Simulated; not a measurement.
# Single-point calculation of TiBr3 (charge +1)

System: TiBr3, charge +1, multiplicity 3.
Method: UKS B3LYP-D4/def2-TZVP.

The geometry comes from this level: PBE-D4/def2-SVP.

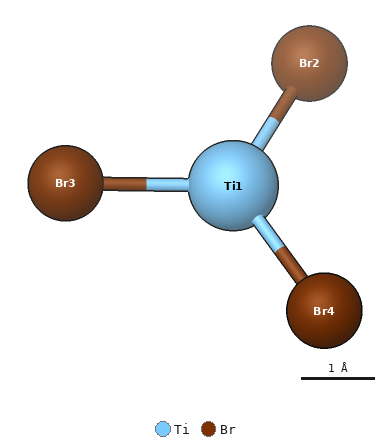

**Figure 1.** The structure (ball-and-stick view, seen at a tilt; atoms are numbered from 1 in the order of the input). Sticks mark near contacts. Bond lengths as drawn: Br–Ti 2.34 Å.

The input
```yaml
crystal:
  periodic: [false, false, false]
  atoms:
    - {symbol: Ti, position_ang: [-0.000052, 0.000031, 0.003494]}
    - {symbol: Br, position_ang: [2.342152, -0.025576, 0.021044]}
    - {symbol: Br, position_ang: [-1.148945, 2.041254, -0.014666]}
    - {symbol: Br, position_ang: [-1.193154, -2.015709, -0.009872]}
basis:
  gaussian: {orbitals: def2-TZVP, initial_orbitals: start.molden}
total_charge: 1
magnetization: {spin_polarized: true, initial_magnetization: 2}
hamiltonian: {xc: {name: B3LYP}, dispersion: d4}
scf: {omitted_lower_state_checks: [starts]}
output: {orbitals: {seedname: orbitals}}
```

Hardware: 4 threads of Arm Neoverse V1, 23 GiB of memory available, shared host.

Launched with:
```bash
dft run in.yaml --threads 4 --pin off --events-out ev --progress --plain --max-ram 4787MiB
```

The program's output
```
Functional definition: B3LYP
  name "B3LYP"
  cite "Stephens, Devlin, Chabalowski & Frisch, J. Phys. Chem. 98, 11623 (1994) doi:10.1021/j100096a001"
  cite "Becke, Phys. Rev. A 38, 3098 (1988) doi:10.1103/PhysRevA.38.3098"
  cite "Lee, Yang & Parr, Phys. Rev. B 37, 785 (1988) doi:10.1103/PhysRevB.37.785"
  cite "Vosko, Wilk & Nusair, Can. J. Phys. 58, 1200 (1980) doi:10.1139/p80-159"
  parameter a0 = 0.2
  parameter ax = 0.72
  parameter ac = 0.81
  exchange = (1 - a0 - ax)*slater_x + ax*b88_x + a0*exact_x
  correlation = (1 - ac)*vwn_rpa_c + ac*lyp_c
these checks for a lower state are left out or cut short: starts
1374 factors; integrals over basis functions are off by at most 1.0e-3 eV
mean field evaluation 1: about -233251.7868 eV, gradient 5.0e0 eV
mean field evaluation 2: about -233251.8466 eV, gradient 6.9e-2 eV
mean field evaluation 4: about -233251.8966 eV, gradient 3.5e-4 eV
mean field evaluation 8: about -233251.8966 eV, gradient 2.4e-5 eV
mean field -233251.89657936 eV, -8571.8490954776 hartree, gradient 8.2e-6 eV, S^2 2.009885; 0 other end points of the search recorded, 0 dependent functions left out
reference -233251.89684277 eV, -8571.8491051575 hartree; 64, 62 occupied and 125, 127 virtual orbitals, 1374 factors
Total energy: -233252.16524363 eV, -8571.8589687073 hartree
Checks for a lower state left out: starts
```

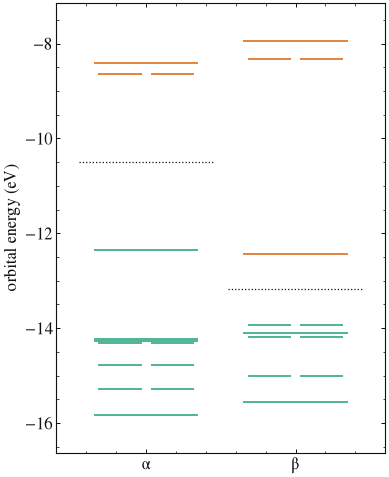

**Figure 2.** Orbital energies near the frontier for α and β spins; the dotted line parts filled from empty levels, and levels within 0.02 eV of each other stand side by side. α: highest filled −12.35 eV, lowest empty −8.64 eV, 3.71 eV apart; β: highest filled −13.94 eV, lowest empty −12.43 eV, 1.51 eV apart.

Results in brief

| quantity | value |
| --- | --- |
| outcome | converged |
| total energy | −233252.1652 eV |
| mean-field energy | −233251.8968 eV |
| dispersion energy | −0.2684 eV |
| ⟨S²⟩ | 2.010 |
| SCF solution under orbital rotations | stable |
| HOMO (either spin) | −12.35 eV |
| LUMO (either spin) | −12.43 eV |
| wall time | 13 s (CPU time 50 s) |
| peak memory | 0.88 GiB |
